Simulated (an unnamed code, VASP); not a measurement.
# Cross-check of CdS between VASP and the unnamed code, part 2 of 2

Wanted: the spread between two codes on one cell, functional and k mesh.

VASP 6.6.1 and the unnamed code.

So far: The starting structure; VASP: single point, RPBE.

The database entry behind the starting cell differs from later determinations by our own check (0.1 to 0.3 % short, probably kX units), so it need not match the best structure at ambient conditions.

## 3. The unnamed code: single point, RPBE

Level of this step: the unnamed code beside VASP: Kohn-Sham DFT, plane waves, RPBE (unnamed code).

The unnamed code runs on its default PAW (the set named soft_2) files.

The same cell, functional, mesh and smearing now go to the unnamed code, which takes its cutoff from its data sets.

Input file input.yaml:

```yaml
crystal:
  lattice:
    - [8.230722933, 0.0, 0.0]
    - [-4.1153614665, 7.1280151515, 0.0]
    - [0.0, 0.0, 24.5309232084]
  atoms:
    - { symbol: S, position: [0.5, 0.0, 0.31388953] }
    - { symbol: S, position: [0.5, 0.5, 0.31388953] }
    - { symbol: S, position: [0.0, 0.0, 0.31388953] }
    - { symbol: S, position: [0.0, 0.5, 0.31388953] }
    - { symbol: S, position: [0.66666667, 0.83333333, 0.4816207496] }
    - { symbol: S, position: [0.66666667, 0.33333333, 0.4816207496] }
    - { symbol: S, position: [0.16666667, 0.83333333, 0.4816207496] }
    - { symbol: S, position: [0.16666667, 0.33333333, 0.4816207496] }
    - { symbol: Cd, position: [0.16666667, 0.83333333, 0.34813385] }
    - { symbol: Cd, position: [0.16666667, 0.33333333, 0.34813385] }
    - { symbol: Cd, position: [0.66666667, 0.83333333, 0.34813385] }
    - { symbol: Cd, position: [0.66666667, 0.33333333, 0.34813385] }
    - { symbol: Cd, position: [0.33333333, 0.66666667, 0.5016951168] }
    - { symbol: Cd, position: [0.33333333, 0.16666667, 0.5016951168] }
    - { symbol: Cd, position: [0.83333333, 0.66666667, 0.5016951168] }
    - { symbol: Cd, position: [0.83333333, 0.16666667, 0.5016951168] }
hamiltonian:
  xc: rpbe
  pseudopotentials: { kind: paw }
kpoints:
  mp_grid: { grid: [2, 2, 1] }
scf:
  occupations: { method: gaussian, width: 0.05 }
  n_extra_bands: 8
efield:
  axis: 3
  dipole_correction: true
  ramp_width: 0.04
output:
  forces: true
  eigenvalues: true
```

The run is started by

```
$ dft run input.yaml --threads 4 --pin off --max-ram 9216MiB --backend cpu --events-out ev --progress --plain --runs-dir out
```

Numbers of over 12 decimals in the logs are rounded to 6 here.

The program printed:

```text
scf.n_extra_bands = 8 over 104 filled bands (N_el = 208.0): the run solves 112 bands
Engine: dft, aarch64-unknown-linux-gnu
Pseudopotentials: kind: paw
Pseudopotential: S, paw, valence charge 6, recommended cutoff 420 eV (normal), S.paw
Pseudopotential: Cd, paw, valence charge 20, recommended cutoff 420 eV (normal), Cd.paw
Functional definition: RPBE
  parameter kappa = 0.804
  parameter beta = 0.066725
  exchange = rpbe_x(kappa = kappa, mu = beta*pi^2/3)
  correlation = pbe_c(beta = beta)
Crystal: 16 atoms, lattice volume = 1439.198 Å³
Basis set: ecut = 420 eV, 28179 PW (Γ), exchange–correlation on 120×120×360 points (8 copies of the dense FFT grid, shifted against one another)
Bands: 112, of which v1, the nominal top of the filled ones, is band 104 counted from 1 (103 counted from 0)
Symmetry: 24 space group operations
Space group: P3m1 (ITA 156), of the structure as read, at distance tolerance 1.1e-4 Å
k-points: 2 of 4
Non-local potential: S, projectors of the file, l = 0: 2, l = 1: 2, l = 2: 2
Non-local potential: Cd, projectors of the file, l = 0: 3, l = 1: 2, l = 2: 2, l = 3: 1
PAW form: soft (Blöchl's): semilocal exchange-correlation on the pseudo side does not see the compensation charge
PAW frozen core: S, regenerated for the run's functional, and the local potential with it (the file was generated under x = pbe(κ = 0.804, μ = 0.219515), c = pbe(β = 0.066725))
PAW frozen core: Cd, regenerated for the run's functional, and the local potential with it (the file was generated under x = pbe(κ = 0.804, μ = 0.219515), c = pbe(β = 0.066725))
PAW one-centre angular grid: S, 110 points (default); XC on 64 Gauss nodes
PAW one-centre angular grid: Cd, 590 points (default); XC on 64 Gauss nodes
Initial density: superposition of atomic densities (neutral atoms: chi_scale 0, normalization atom), corrected by the library's trained network
Initial wavefunctions: pseudopotential atomic-orbital guess
Functional: x = rpbe, c = pbe(β = 0.066725)
SCF iter   1: F=—  HF=-73352.515769 eV  |F-HF|=—  |Δ(HF+E_count)|=         —  Δρ=2.86e-3  dr2=8.72e-1  ethr=1.77e-3  p=0.866 e·Å  D=1.09e-1 V/Å  ΔV_dip=-2.67 eV  dr2_dipole=2.96e-1  V_vac-E_F(+/−)=3.30/5.97 eV  ⟨swp⟩=7.5  Hψ=1049  notcnv=0
efield: sawtooth ramp at fractional position 0.8878 (placed from the atoms, in the widest stretch of the axis that holds none; the zero of the levels goes with the place), width 0.0400; the density the first Hamiltonian is built on has a dipole p = 0.866 e·Å; the dipole correction subtracts the counter field D = 1.09e-1 V/Å, which shifts the + side's vacuum level by -2.67 eV against the − side's; the planar-averaged density in the ramp window peaks in size at 7.2e-7 e/Å³
preconditioner: auto → Resta (q_TF=auto, 1.976 Å⁻¹)  ε∞=2.6  [insulator: Δε(μ)=0.592 eV  Ē_g=9.162 eV  σ=0.050 eV  W_gap=1.00  n_scr=188 (ndim 8)  ℏωp=11.7 eV  f_vac=0.673  D(μ)=0.00/eV (n_scr^D=0)  ε∞_Penn≈2.6  vacuum switching on, ρ_ref=6.1e-3 e/Å³]
SCF iter   2: F=—  HF=-73352.476447 eV  |F-HF|=—  |Δ(HF+E_count)|=   3.93e-2  Δρ=3.03e-3  dr2=1.10e0  ethr=4.19e-4  p=1.335 e·Å  D=1.68e-1 V/Å  ΔV_dip=-4.12 eV  dr2_dipole=3.06e-1  V_vac-E_F(+/−)=2.25/6.36 eV  ⟨swp⟩=2.5  Hψ=324  notcnv=0  defer=9
preconditioner: auto → LDOS  [metal: Δε(μ)=0.000 eV  Ē_g=8.853 eV  σ=0.050 eV  W_gap=0.00  n_scr=188 (ndim 8)  ℏωp=11.7 eV  f_vac=0.673  D(μ)=11.28/eV (n_scr^D=50)  β→1.0]
SCF iter   3: F=—  HF=-73352.324405 eV  |F-HF|=—  |Δ(HF+E_count)|=   1.52e-1  Δρ=9.01e-4  dr2=9.11e-2  ethr=4.19e-4  p=1.165 e·Å  D=1.46e-1 V/Å  ΔV_dip=-3.59 eV  dr2_dipole=2.62e-2  V_vac-E_F(+/−)=2.73/6.33 eV  ⟨swp⟩=2.0  Hψ=301  notcnv=0  defer=6
SCF iter   4: F=—  HF=-73352.322880 eV  |F-HF|=—  |Δ(HF+E_count)|=   1.53e-3  Δρ=8.83e-4  dr2=1.01e-1  ethr=4.38e-5  p=1.217 e·Å  D=1.53e-1 V/Å  ΔV_dip=-3.75 eV  dr2_dipole=2.52e-2  V_vac-E_F(+/−)=2.61/6.36 eV  ⟨swp⟩=2.0  Hψ=263  notcnv=0  defer=6
SCF iter   5: F=—  HF=-73352.319276 eV  |F-HF|=—  |Δ(HF+E_count)|=   3.60e-3  Δρ=2.15e-4  dr2=8.99e-4  ethr=4.38e-5  p=1.209 e·Å  D=1.52e-1 V/Å  ΔV_dip=-3.73 eV  dr2_dipole=6.85e-6  V_vac-E_F(+/−)=2.64/6.37 eV  ⟨swp⟩=1.0  Hψ=218  notcnv=0  defer=6
SCF iter   6: F=—  HF=-73352.319512 eV  |F-HF|=—  |Δ(HF+E_count)|=   2.36e-4  Δρ=2.10e-4  dr2=5.95e-3  ethr=4.32e-7  p=1.218 e·Å  D=1.53e-1 V/Å  ΔV_dip=-3.76 eV  dr2_dipole=1.53e-3  V_vac-E_F(+/−)=2.62/6.38 eV  ⟨swp⟩=2.0  Hψ=345  notcnv=0  defer=6
SCF iter   7: F=—  HF=-73352.319347 eV  |F-HF|=—  |Δ(HF+E_count)|=   1.66e-4  Δρ=5.69e-5  dr2=9.74e-5  ethr=4.32e-7  p=1.215 e·Å  D=1.53e-1 V/Å  ΔV_dip=-3.75 eV  dr2_dipole=2.00e-5  V_vac-E_F(+/−)=2.63/6.38 eV  ⟨swp⟩=2.0  Hψ=249  notcnv=0  defer=6
SCF iter   8: F=—  HF=-73352.319530 eV  |F-HF|=—  |Δ(HF+E_count)|=   1.83e-4  Δρ=3.59e-5  dr2=1.39e-4  ethr=4.68e-8  p=1.216 e·Å  D=1.53e-1 V/Å  ΔV_dip=-3.75 eV  dr2_dipole=4.38e-5  V_vac-E_F(+/−)=2.63/6.38 eV  ⟨swp⟩=2.0  Hψ=265  notcnv=0  defer=6
SCF iter   9: F=—  HF=-73352.319530 eV  |F-HF|=—  |Δ(HF+E_count)|=   3.10e-7  Δρ=1.37e-5  dr2=1.10e-5  ethr=4.68e-8  p=1.218 e·Å  D=1.53e-1 V/Å  ΔV_dip=-3.76 eV  dr2_dipole=3.11e-6  V_vac-E_F(+/−)=2.62/6.38 eV  ⟨swp⟩=1.5  Hψ=219  notcnv=0  defer=6
SCF iter  10: F=—  HF=-73352.319532 eV  |F-HF|=—  |Δ(HF+E_count)|=   1.70e-6  Δρ=4.25e-6  dr2=1.34e-6  ethr=5.31e-9  p=1.218 e·Å  D=1.53e-1 V/Å  ΔV_dip=-3.76 eV  dr2_dipole=4.55e-7  V_vac-E_F(+/−)=2.62/6.38 eV  ⟨swp⟩=2.0  Hψ=339  notcnv=0  defer=6
SCF iter  11: F=-73352.319532 eV  HF=-73352.319532 eV  |F-HF|=6.59e-9  |Δ(HF+E_count)|=   4.29e-7  Δρ=9.75e-7  dr2=4.38e-8  ethr=4.81e-11  p=1.218 e·Å  D=1.53e-1 V/Å  ΔV_dip=-3.76 eV  dr2_dipole=1.81e-8  V_vac-E_F(+/−)=2.62/6.38 eV  ⟨swp⟩=9.5  Hψ=1102  notcnv=0
SCF 1 converged in 11 iterations: F = -73352.319532 eV  dr2 = 4.38e-8
  greatest PAW one-centre occupation: 1.000 electrons in one spin orbital (limit 2), on the Cd atom at site 15 (counted from 0), in its partial waves of l = 0
SCF converged after 11 iterations
Free energy (F): -73352.319532 eV
Harris-Foulkes:  -73352.319532 eV  (|F-HF|=6.59e-9)
Internal energy: -73352.302440 eV  (E = F + TS)
E sigma→0 (E₀):  -73352.310986 eV
Entropy (-TS):   -0.017092 eV (-1.068 meV/atom)
Fermi energy:    -1.076224 eV
Dipole field:    D = 0.153258 V/Å  (p = 1.218938 e·Å, saw-weighted, corrected)
Work function:   Φ+ = 2.6196 eV   Φ− = 6.3791 eV
Levels:          The Fermi level and band energies are counted from a zero that moves with the ramp; work functions are not
--- Per-component energies (eV) ---
  E_band       = -5915.984038
  E_kinetic    = 4885.438184
  E_local      = -174672.618671  (includes V_loc(G=0)·N_el)
  E_nonlocal   = 483.870803
  E_hartree    = 85107.793702
  E_xc         = -2190.535203
  E_vxc        = -2463.873284  (∫ρ·V_xc dr)
  E_paw        = -37560.156269  (= ΣΔE_a)
  E_vpaw       = -4356.064889  (= ΣTr[D̂ρ^β])
  E_aug_tail   = 0.000128  (compensation charges beyond the density's cutoff)
  E_efield     = 0.093406  (sawtooth field / dipole correction)
  E_vefield    = -8.301369  (∫n·V_field dr)
  E_ewald      = 50595.001463
  E_core_change = -1.189983  (= ΣΔE_core)
  E_smearing   = -0.017092  (= −TS)
  E_closure    = -0.000000  (closes the sum)
  Σ components = -73352.319532   (vs F -73352.319532, Δ=0.00e0)
--- Forces (eV/Å), atoms counted from 1 ---
  atom   1  S     -0.00000000    -0.00000000     0.64488599
  atom   2  S     -0.00000000    -0.00000000     0.64488599
  atom   3  S      0.00000000    -0.00000000     0.64488599
  atom   4  S      0.00000000    -0.00000000     0.64488599
  atom   5  S      0.00000000    -0.00000000     0.02864589
  atom   6  S      0.00000000    -0.00000000     0.02864589
  atom   7  S     -0.00000000    -0.00000000     0.02864589
  atom   8  S      0.00000000    -0.00000000     0.02864589
  atom   9  Cd    -0.00000000     0.00000000    -0.63314945
  atom  10  Cd    -0.00000000     0.00000000    -0.63314945
  atom  11  Cd     0.00000000     0.00000000    -0.63314945
  atom  12  Cd     0.00000000     0.00000000    -0.63314945
  atom  13  Cd     0.00000000     0.00000000    -0.04036558
  atom  14  Cd     0.00000000     0.00000000    -0.04036558
  atom  15  Cd     0.00000000     0.00000000    -0.04036558
  atom  16  Cd    -0.00000000     0.00000000    -0.04036558
  max |Σ_I F_I| component: 6.74e-5 eV/Å
--- Band table (eV) ---
  k-point 0: bands = [... 100 lower, -1.9597, -1.9597, -1.1048, -1.1048, -1.0690, 0.3158, 0.3158, 0.3158, ... 4 higher]
  k-point 1: bands = [... 100 lower, -1.8663, -1.8663, -1.6301, -1.6301, -0.0443, -0.0443, 0.5233, 0.5233, ... 4 higher]
```

Elapsed: 6 s, on 4 threads of Arm Neoverse V2, shared host; peak memory 2 GiB.

## 4. Comparison

Known differences besides the PAW data sets themselves: the data sets hold 208 valence electrons in the unnamed code (default PAW (the set named soft_2) files) and 144 in VASP; the cutoff is 420 eV in the unnamed code and 400 eV in VASP (PREC = Normal, projectors in real space); the unnamed code makes its cores anew for this functional, VASP keeps those of its PBE data sets; VASP leaves aspherical gradient terms in its spheres out (LASPH is not set), the unnamed code keeps them. Total energies have different zeros and are not compared.

Forces on 10 of the 16 atoms, picked by the larger force of the two programs (eV/Å; atoms numbered as in POSCAR):

| atom | unnamed code x, y, z | VASP x, y, z |
| --- | --- | --- |
| S1 | 0.000, 0.000, 0.645 | 0.000, 0.000, 0.600 |
| S2 | 0.000, 0.000, 0.645 | 0.000, 0.000, 0.600 |
| S3 | 0.000, 0.000, 0.645 | 0.000, 0.000, 0.600 |
| S4 | 0.000, 0.000, 0.645 | 0.000, 0.000, 0.600 |
| Cd9 | 0.000, 0.000, -0.633 | 0.000, 0.000, -0.618 |
| Cd10 | 0.000, 0.000, -0.633 | 0.000, 0.000, -0.618 |
| Cd11 | 0.000, 0.000, -0.633 | 0.000, 0.000, -0.618 |
| Cd12 | 0.000, 0.000, -0.633 | 0.000, 0.000, -0.618 |
| Cd13 | 0.000, 0.000, -0.040 | 0.000, 0.000, 0.014 |
| Cd14 | 0.000, 0.000, -0.040 | 0.000, 0.000, 0.014 |

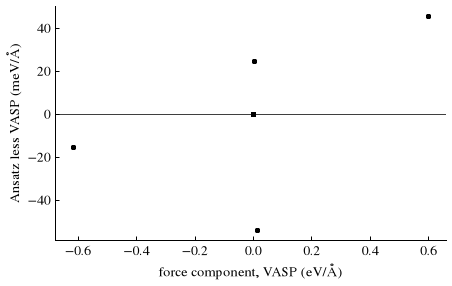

Difference of the force components against their size.

The forces differ by 22 meV/Å r.m.s., which is 8.9 % of the r.m.s. force of 0.25 eV/Å (both taken over all components).

## 5. Looking for the cause

The difference is large enough to ask for its cause, so further runs change the set-up of one program at a time, as the table lists.

| run | r.m.s. force difference (% of the r.m.s. force) |
| --- | --- |
| as above | 8.9 |
| cores kept as stored, as VASP does | 9.1 |
| unnamed code's larger PAW set (cutoff 620 eV) | 8.0 |
| norm-conserving potentials (cutoff 1071 eV) | 9.9 |

## 6. Summary of results

* r.m.s. force difference (single point, RPBE): 8.9 % of the r.m.s. force

What this shows: The r.m.s. force difference is 8.9 % of the r.m.s. force (single point, RPBE), beyond the 3 % picked in this series as the mark of a large difference. For single point, RPBE: no further run halves the r.m.s. force difference; only the unnamed code's side was varied, and the unnamed code's runs with other potentials lie closer to each other than to VASP, which for this quantity points to VASP's side; this was not tested here. Differences of this kind measure data sets and numerical settings, not the functional's error against experiment.

[Lines on the potential files, build, host, timing and source positions are cut from VASP's logs without a mark.]

[Logs are printed without paths, hosts, clocks, repeated set-up lines and the standing remarks that a program may print on its own settings, such as how far it seeks lower states.]

[Hosts, paths, dates, database ids (printed as entryN), source tags and the programs' standing remarks are cut or masked in the printed files.]
